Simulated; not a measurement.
# CoPdO2: which magnetic order is lowest

Does CoPdO2 prefer parallel or opposed moments?

Method: PBEsol with U = 3.5 eV on Co d; plane-wave spin-polarised DFT, collinear, PAW, self-consistent single point; PAW set soft_1.

## (1) Starting point

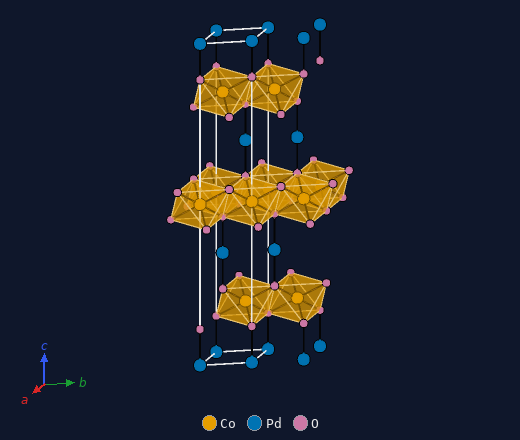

The cell as given, slightly off an axis (cobalt orange, palladium blue, oxygen pink). 1×2×1 cells are drawn. This picture shows the conventional cell, with its axes. Some periodic images of atoms are drawn too.

## (2) Run 1 (ferro +)

A self-consistent run from these starting moments shows which magnetic state they lead to.

All moments start parallel, the simplest order.

Contents of input.yaml:

```yaml
crystal:
  lattice:
    - [1.4224995077, 0.8212804737, 5.96]
    - [-1.4224995077, 0.8212804737, 5.96]
    - [0.0, -1.6425609474, 5.96]
  atoms:
    - { symbol: Co, position: [0.5, 0.5, 0.5], spin: 3.0 }
    - { symbol: Pd, position: [0.0, 0.0, 0.0] }
    - { symbol: O, position: [0.11215, 0.11215, 0.11215] }
    - { symbol: O, position: [0.88785, 0.88785, 0.88785] }
magnetization:
  spin_polarized: true
kpoints:
  mp_grid: { grid: [12, 12, 12] }
hamiltonian:
  xc: pbesol
  hubbard: { sites: [{ species: Co, l: d, u_eff: 3.5 }] }
  pseudopotentials: { kind: paw, paw: { folder: soft_1 }, xc_functional: pbe }
scf:
  occupations: { method: fermi_dirac, width: 0.05 }
checkpoint:
  write: ground.run
  compress: false
  write_wavefunctions: false
  write_every: 100000
output:
  write_density: true
  write_potential: true
  elf: true
  volumetric_format: npy
```

Run with:

```console
$ dft run input.yaml --threads 4 --pin off --max-ram 8192MiB --backend cpu --events-out ev --progress --plain --runs-dir out
```

Numbers of over 12 decimals in the logs are rounded to 6 here.

The program printed:

```text
basis.fft_grid_basis auto: the FFT boxes are laid along the combinations [[1, -1, 0], [0, 1, 0], [0, -1, 1]] of the cell's own vectors, 2.845, 6.182 and 2.845 Å long. The dense box has 20×45×20 points. Along the cell's own vectors, as sized, it would have 45×45×45, 5.06 times as many. Of the 12 symmetry operations that the crystal satisfies within crystal.symmetry.tolerance (time reversal apart; of a slab, those that [...]
Co: projections on atomic orbitals take those of the free atom [Ne] 3s2 3p6 3d7 4s2, of charge +0.00 (hamiltonian.pseudopotentials.projection_atoms); the dataset's partial waves leave at most 1.3e-6 of an orbital's norm unspanned inside its sphere
Pd: projections on atomic orbitals take those of the free atom [Ar 3d10] 4s2 4p6 4d10, of charge +0.00 (hamiltonian.pseudopotentials.projection_atoms); the dataset's partial waves leave at most 9.2e-6 of an orbital's norm unspanned inside its sphere
O: projections on atomic orbitals take those of the free atom [He] 2s2 2p4, of charge +0.00 (hamiltonian.pseudopotentials.projection_atoms); the dataset's partial waves leave at most 1.9e-8 of an orbital's norm unspanned inside its sphere
Engine: dft, aarch64-unknown-linux-gnu
Pseudopotentials: kind: paw
Pseudopotential: Co, paw, valence charge 17, recommended cutoff 420 eV (normal), soft_1/Co.paw
Pseudopotential: Pd, paw, valence charge 18, recommended cutoff 420 eV (normal), soft_1/Pd.paw
Pseudopotential: O, paw, valence charge 6, recommended cutoff 420 eV (normal), soft_1/O.paw
Functional definition: PBEsol
  exchange = pbesol_x
  correlation = pbesol_c
Crystal: 4 atoms, lattice volume = 41.777 Å³
Basis set: ecut = 420 eV, 829 PW (Γ), FFT grids on a1−a2, a2, −a2+a3
Bands: 30, of which v1, the nominal top of the filled ones, is band 24 counted from 1 (23 counted from 0)
Symmetry: 12 space group operations
Space group: R-3m (ITA 166), of the structure as read, at distance tolerance 3.5e-5 Å
Magnetic group: BNS 166.97 (UNI 1327), of the structure as read, at distance tolerance 3.5e-5 Å
k-points: 189 of 1728
Non-local potential: Co, projectors of the file, l = 0: 3, l = 1: 2, l = 2: 3, l = 3: 1
Non-local potential: Pd, projectors of the file, l = 0: 2, l = 1: 2, l = 2: 2, l = 3: 1
Non-local potential: O, projectors of the file, l = 0: 2, l = 1: 2, l = 2: 1
PAW form: soft (Blöchl's): semilocal exchange-correlation on the pseudo side does not see the compensation charge
PAW frozen core: Co, regenerated for the run's functional, and the local potential with it (the file was generated under x = pbe(κ = 0.804, μ = 0.219515), c = pbe(β = 0.066725))
PAW frozen core: Pd, regenerated for the run's functional, and the local potential with it (the file was generated under x = pbe(κ = 0.804, μ = 0.219515), c = pbe(β = 0.066725))
PAW frozen core: O, regenerated for the run's functional, and the local potential with it (the file was generated under x = pbe(κ = 0.804, μ = 0.219515), c = pbe(β = 0.066725))
PAW one-centre angular grid: Co, 590 points (default); XC on 64 Gauss nodes
PAW one-centre angular grid: Pd, 590 points (default); XC on 64 Gauss nodes
PAW one-centre angular grid: O, 110 points (default); XC on 64 Gauss nodes
Initial density: superposition of atomic densities (chi_scale 0.1, normalization cell, long waves kept (reshape's long-wave potential 0.31 eV rms))
Starting moments: Σ|m| = 3 μB on 1 of 4 sites
Initial wavefunctions: pseudopotential atomic-orbital guess
Functional: x = pbesol(κ = 0.804, μ = 0.123457), c = pbesol(β = 0.046)
SCF iter   1: F=—  HF=-13124.116196 eV  |F-HF|=—  |Δ(HF+E_count)|=         —  Δρ=4.00e-1 (↑1.49e-1 ↓4.00e-1)  dr2=1.69e2  dr2_m=9.99e0  M=0.687 μB ∫|m|=1.008 μB  β_m=0.30  ethr=3.10e-3  ⟨swp⟩=5.5  Hψ=40733  notcnv=0
preconditioner: auto → Kerker (q_TF=auto, 2.782 Å⁻¹)  [metal: Δε(μ)=0.002 eV  Ē_g=12.492 eV  σ=0.050 eV  W_gap=0.01  n_scr=16 (ndim 8)  ℏωp=32.0 eV  f_vac=0.000  D(μ)=3.51/eV (n_scr^D=42)]
spin=Collinear: Kerker preconditioning applied to the charge; magnetization (m = ρ↑ − ρ↓) channel mixes plain (no charge-response kernel on spin).
SCF iter   2: F=—  HF=-13119.916554 eV  |F-HF|=—  |Δ(HF+E_count)|=    4.20e0  Δρ=1.87e-1 (↑1.27e-1 ↓1.87e-1)  dr2=3.58e1  dr2_m=5.00e-1  M=2.653 μB ∫|m|=2.688 μB  β_m=1.00  ethr=3.10e-3  ⟨swp⟩=4.0  Hψ=30028  notcnv=0  defer=219
SCF iter   3: F=—  HF=-13116.356503 eV  |F-HF|=—  |Δ(HF+E_count)|=    3.56e0  Δρ=6.39e-2 (↑6.39e-2 ↓5.87e-2)  dr2=1.11e0  dr2_m=9.75e-1  M=1.786 μB ∫|m|=1.955 μB  β_m=0.30  ethr=3.10e-3  ⟨swp⟩=3.0  Hψ=26016  notcnv=0  defer=279
SCF iter   4: F=—  HF=-13116.446767 eV  |F-HF|=—  |Δ(HF+E_count)|=   9.03e-2  Δρ=7.24e-2 (↑5.13e-2 ↓7.24e-2)  dr2=1.04e0  dr2_m=1.26e0  M=1.366 μB ∫|m|=1.718 μB  β_m=0.30  ethr=2.36e-3  ⟨swp⟩=2.0  Hψ=16213  notcnv=0  defer=289
SCF iter   5: F=—  HF=-13116.790363 eV  |F-HF|=—  |Δ(HF+E_count)|=   3.44e-1  Δρ=4.88e-2 (↑4.88e-2 ↓3.82e-2)  dr2=2.71e0  dr2_m=2.95e-2  M=1.864 μB ∫|m|=2.107 μB  β_m=1.00  ethr=2.22e-3  ⟨swp⟩=2.7  Hψ=19021  notcnv=0  defer=290
SCF iter   6: F=—  HF=-13116.822618 eV  |F-HF|=—  |Δ(HF+E_count)|=   3.23e-2  Δρ=8.75e-2 (↑3.65e-2 ↓8.75e-2)  dr2=2.27e0  dr2_m=1.34e0  M=0.832 μB ∫|m|=1.500 μB  β_m=0.30  ethr=2.22e-3  ⟨swp⟩=2.0  Hψ=16475  notcnv=0  defer=283
SCF iter   7: F=—  HF=-13116.960196 eV  |F-HF|=—  |Δ(HF+E_count)|=   1.38e-1  Δρ=6.69e-2 (↑5.14e-2 ↓6.69e-2)  dr2=2.55e-1  dr2_m=1.31e0  M=0.571 μB ∫|m|=1.341 μB  β_m=0.30  ethr=2.22e-3  ⟨swp⟩=2.0  Hψ=14674  notcnv=0  defer=311
SCF iter   8: F=—  HF=-13117.252366 eV  |F-HF|=—  |Δ(HF+E_count)|=   2.92e-1  Δρ=8.15e-2 (↑4.58e-2 ↓8.15e-2)  dr2=1.02e0  dr2_m=1.48e0  M=0.208 μB ∫|m|=1.158 μB  β_m=0.30  ethr=5.44e-4  ⟨swp⟩=2.0  Hψ=14042  notcnv=0  defer=331
SCF iter   9: F=—  HF=-13117.427952 eV  |F-HF|=—  |Δ(HF+E_count)|=   1.76e-1  Δρ=6.25e-2 (↑4.26e-2 ↓6.25e-2)  dr2=2.92e-1  dr2_m=1.04e0  M=0.154 μB ∫|m|=1.002 μB  β_m=0.30  ethr=5.44e-4  ⟨swp⟩=1.6  Hψ=13725  notcnv=0  defer=330
SCF iter  10: F=—  HF=-13117.588481 eV  |F-HF|=—  |Δ(HF+E_count)|=   1.61e-1  Δρ=4.84e-2 (↑3.74e-2 ↓4.84e-2)  dr2=1.22e-1  dr2_m=6.97e-1  M=0.146 μB ∫|m|=0.875 μB  β_m=0.30  ethr=5.44e-4  ⟨swp⟩=2.0  Hψ=13338  notcnv=0  defer=340
[...]
spin-set hold released at iteration 13 (site moments contracting): the magnetisation degrees of freedom join the quasi-Newton model from the next iteration; the mixer history was flushed
[...]
SCF 1 converged in 26 iterations: F = -13117.948308 eV  dr2 = 2.40e-11
  greatest PAW one-centre occupation: 1.000 electrons in one spin orbital (limit 2), on the Co atom at site 0 (counted from 0), in its partial waves of l = 1
Initial density: read from a saved state, or passed on in memory by an earlier SCF of this step, an earlier step, the calling program or the single point that the run made first
Starting moments: Σ|m| = 3 μB on 1 of 4 sites; this step starts from the density that it was given
Initial wavefunctions: those read from a saved state, or passed on in memory by an earlier step or the calling program
[...]
preconditioner: auto → Kerker (q_TF=auto, 2.782 Å⁻¹)  [metal: Δε(μ)=0.009 eV  Ē_g=11.967 eV  σ=0.050 eV  W_gap=0.05  n_scr=16 (ndim 8)  ℏωp=32.0 eV  f_vac=0.007  D(μ)=1.51/eV (n_scr^D=4)]
spin=Collinear: Kerker preconditioning applied to the charge; magnetization (m = ρ↑ − ρ↓) channel mixes plain (no charge-response kernel on spin).
[...]
an SCF towards Hund's moment on open shells that bore less, with the run's symmetry operations kept, reached no lower state that the run goes on to. This is no proof of a minimum
Symmetry: 1 space group operations
k-points: 868 of 1728 (time reversal used)
[...]
preconditioner: auto → Kerker (q_TF=auto, 2.782 Å⁻¹)  [metal: Δε(μ)=0.001 eV  Ē_g=12.491 eV  σ=0.050 eV  W_gap=0.00  n_scr=16 (ndim 8)  ℏωp=32.0 eV  f_vac=0.000  D(μ)=3.53/eV (n_scr^D=42)]
spin=Collinear: Kerker preconditioning applied to the charge; magnetization (m = ρ↑ − ρ↓) channel mixes plain (no charge-response kernel on spin).
[...]
SCF iter  12: F=—  HF=-13118.011833 eV  |F-HF|=—  |Δ(HF+E_count)|=   1.78e-1  Δρ=4.43e-2 (↑4.43e-2 ↓1.52e-2)  dr2=1.07e0  dr2_m=8.86e-2  M=0.032 μB ∫|m|=0.366 μB  β_m=0.73  ethr=1.72e-4  ⟨swp⟩=2.9  Hψ=107290  notcnv=0  defer=2048  recentre
SCF iter  13: F=—  HF=-13118.014797 eV  |F-HF|=—  |Δ(HF+E_count)|=   2.96e-3  Δρ=3.54e-2 (↑1.78e-2 ↓3.54e-2)  dr2=9.62e-1  dr2_m=3.07e-2  M=0.106 μB ∫|m|=0.455 μB  β_m=0.72  ethr=1.72e-4  ⟨swp⟩=3.0  Hψ=117144  notcnv=0  defer=2393
SCF iter  14: F=—  HF=-13117.955886 eV  |F-HF|=—  |Δ(HF+E_count)|=   5.89e-2  Δρ=1.43e-2 (↑1.43e-2 ↓5.91e-3)  dr2=1.51e-1  dr2_m=9.31e-3  M=0.022 μB ∫|m|=0.186 μB  β_m=0.72  ethr=1.72e-4  ⟨swp⟩=3.0  Hψ=115800  notcnv=0  defer=2165
SCF iter  15: F=—  HF=-13117.944911 eV  |F-HF|=—  |Δ(HF+E_count)|=   1.10e-2  Δρ=3.56e-3 (↑3.56e-3 ↓2.15e-3)  dr2=2.85e-3  dr2_m=2.69e-3  M=0.019 μB ∫|m|=0.118 μB  β_m=0.80  ethr=1.72e-4  ⟨swp⟩=2.0  Hψ=73358  notcnv=0  defer=2195
SCF iter  16: F=—  HF=-13117.949088 eV  |F-HF|=—  |Δ(HF+E_count)|=   4.18e-3  Δρ=3.85e-3 (↑2.25e-3 ↓3.85e-3)  dr2=1.06e-2  dr2_m=3.27e-4  M=0.010 μB ∫|m|=0.045 μB  β_m=0.80  ethr=6.07e-6  ⟨swp⟩=2.3  Hψ=95200  notcnv=0  defer=2190
an SCF from ferromagnetic starting moments (3.00, 0.00, 0.00, 0.00 Bohr magnetons, atom by atom) was given up at its iteration 16, no further under the state that the run had reached than its residuals left open, since its moments had collapsed: that state stands; the SCF set out from the atoms and, under a Hubbard term, can stand on another filling of the shells than the run's state, so that by this SCF it is not known whether that order lies lower
Symmetry: 6 space group operations
k-points: 294 of 1728
iter 1 solved again at ethr=2.13e-10 eV; its pass at ethr=2.13e-6 eV (dr2=2.18e-7 eV) is discarded
SCF iter   1: F=—  HF=-13117.948308 eV  |F-HF|=—  |Δ(HF+E_count)|=         —  Δρ=2.37e-7 (↑2.37e-7 ↓1.45e-7)  dr2=2.45e-11  dr2_m=7.54e-12  M=-0.000 μB ∫|m|=0.000 μB  ethr=2.13e-10  ⟨swp⟩=1.3  Hψ=156374  notcnv=0
eigensolver tolerance schedule: the retry pair's looser diagonalisation over-reported the residual by 8887.08 of it (diagonalisation noise at an unbounded share of the residual, at the tolerance the schedule requests for it); recorded, not acted on — ethr = c·dr2/N_el stays at c = 1.0e-1
spin=Collinear: Kerker preconditioning applied to the charge; magnetization (m = ρ↑ − ρ↓) channel mixes plain (no charge-response kernel on spin).
SCF iter   2: F=—  HF=-13117.949374 eV  |F-HF|=—  |Δ(HF+E_count)|=   1.07e-3  Δρ=8.54e-3 (↑8.54e-3 ↓8.54e-3)  dr2=1.19e-1  dr2_m=3.59e-4  M=0.000 μB ∫|m|=0.091 μB  ethr=2.13e-6  ⟨swp⟩=1.0  Hψ=76076  notcnv=0
SCF iter   3: F=—  HF=-13117.948528 eV  |F-HF|=—  |Δ(HF+E_count)|=   8.47e-4  Δρ=1.26e-3 (↑1.26e-3 ↓1.26e-3)  dr2=2.32e-3  dr2_m=8.26e-7  M=-0.000 μB ∫|m|=0.006 μB  ethr=2.13e-6  ⟨swp⟩=1.0  Hψ=48620  notcnv=0
SCF iter   4: F=—  HF=-13117.948306 eV  |F-HF|=—  |Δ(HF+E_count)|=   2.22e-4  Δρ=9.32e-5 (↑9.32e-5 ↓9.32e-5)  dr2=1.36e-5  dr2_m=9.17e-8  M=-0.000 μB ∫|m|=0.002 μB  ethr=2.13e-6  ⟨swp⟩=1.0  Hψ=39744  notcnv=0
an SCF along what the orbitals of the run's state read of its open shells (or to have them read: on a GPU, or by another smearing), with 6 of the crystal's symmetry operations given up (294 k-points in place of 189), reached no lower state that the run goes on to. This is no proof of a minimum
WARN: the starting moments were not kept: the SCF closed with an absolute magnetisation of 8.6e-6 μB, where they sum to 3 μB in size (1 site). That is at most 0.1 of that sum. Measured as dr2_m measures the in/out step, that magnetisation stands 5.4e-11 eV from none, at or under the dr2_threshold of 1.0e-7 eV: it is no larger than a step whose dr2_m would equal this threshold. The system may hold no moment; this SCF  [...]
SCF converged after 26 iterations
Magnetization: -0.0000 μB (23.5000 up, 23.5000 down)
Absolute magnetization: 0.0000 μB (∫|ρ↑−ρ↓|, with the PAW one-centre terms)
Spin contamination: 0.0000 ħ² per cell (⟨S²⟩ above its minimum at these occupations)
Per-site moments (μB) at R_I (Å): [(-3.270858695316778e-7, 0.787881), (-9.302826111765551e-7, 0.827162), (3.25683721031394e-7, 0.787881), (3.256837212400201e-7, 0.787881)]
Free energy (F): -13117.948308 eV
Harris-Foulkes:  -13117.948308 eV  (|F-HF|=3.64e-12)
Internal energy: -13117.936926 eV  (E = F + TS)
E sigma→0 (E₀):  -13117.942617 eV
Entropy (-TS):   -0.011381 eV (-2.845 meV/atom)
Fermi energy:    14.220766 eV
--- Per-component energies (eV) ---
  E_band       = -522.973389
  E_kinetic    = 1071.664462
  E_local      = -5949.418446  (includes V_loc(G=0)·N_el)
  E_nonlocal   = 914.145949
  E_hartree    = 2490.855462
  E_xc         = -368.409470
  E_vxc        = -471.604291  (∫ρ·V_xc dr)
  E_hubbard    = 1.779319  (on-site DFT+U / exact-exchange correction)
  E_vhub       = -9.364699  (the Hubbard potential's part of the band-sum identity)
  E_paw        = -5594.439347  (= ΣΔE_a)
  E_vpaw       = -1060.108775  (= ΣTr[D̂ρ^β])
  E_aug_tail   = 0.001754  (compensation charges beyond the density's cutoff)
  E_ewald      = -5684.678129
  E_core_change = 0.561521  (= ΣΔE_core)
  E_smearing   = -0.011381  (= −TS)
  E_closure    = -0.000000  (closes the sum)
  Σ components = -13117.948308   (vs F -13117.948308, Δ=0.00e0)
--- Band table (eV; the first three rows and the last of 378) ---
  k-point 0 ↑: bands = [... 20 lower, 11.6470, 12.0090, 12.7097, 12.7097, 16.5275, 16.5275, 17.0359, 20.5542, ... 2 higher]
  k-point 1 ↑: bands = [... 20 lower, 11.8282, 12.0823, 12.6111, 12.7840, 16.3474, 16.4793, 17.1626, 20.9097, ... 2 higher]
  k-point 2 ↑: bands = [... 20 lower, 12.1063, 12.1456, 12.4824, 12.9582, 15.9835, 16.3651, 17.4311, 21.7806, ... 2 higher]
  k-point 188 ↓: bands = [... 20 lower, 11.6214, 12.5523, 13.4862, 13.4862, 16.2588, 16.2588, 18.3069, 19.3906, ... 2 higher]
Occupation matrices written to <dir>
```

The job ended after 2.3 min (4 threads of Arm Neoverse V2, shared host; peak memory 2.3 GiB).

The site moment vanishes on all atoms.

The run ends non-magnetic by the rule used here (no moment over 0.15 μB; the largest is 0.000).

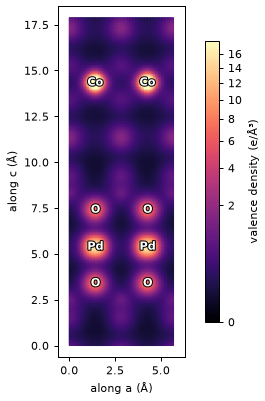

Valence density in the ac plane of the conventional cell at fractional y = 0.000, with atoms of Co and Pd and O within 0.2 Å of it. It is the smooth field of the valence electrons, not physical close to the nuclei. The map starts off the cell's origin, so that atoms lie inside it. The colour scale is stretched toward low values.

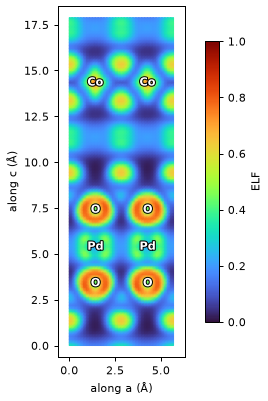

ELF in the ac plane of the conventional cell at fractional y = 0.000, with atoms of Co and Pd and O within 0.2 Å of it. It is the smooth field of the valence electrons, not physical close to the nuclei. The map starts off the cell's origin, so that atoms lie inside it.

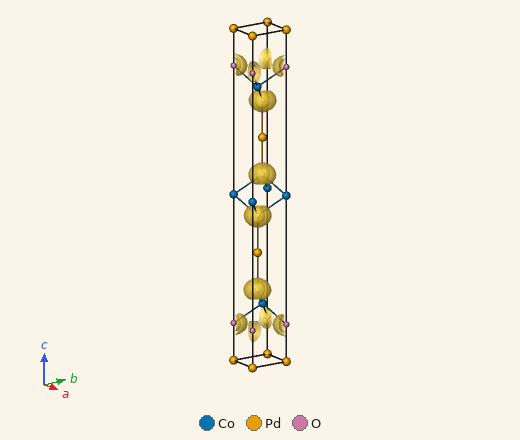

Surface of ELF = 0.74.

(Part 1 of 2 ends here.)

[Logs and program files are shortened in this print: banners, set-up blocks, solver, clock and traceback lines can be left out without a mark of their own.]

[Logs are printed without paths, hosts, clocks, repeated set-up lines and the standing remarks that a program may print on its own settings, such as how far it seeks lower states.]

[Hosts, paths, dates, database ids (printed as entryN), source tags and the programs' standing remarks are cut or masked in the printed files.]

[Where a cell is said to come from a database of computed structures, the database is the Materials Project.]
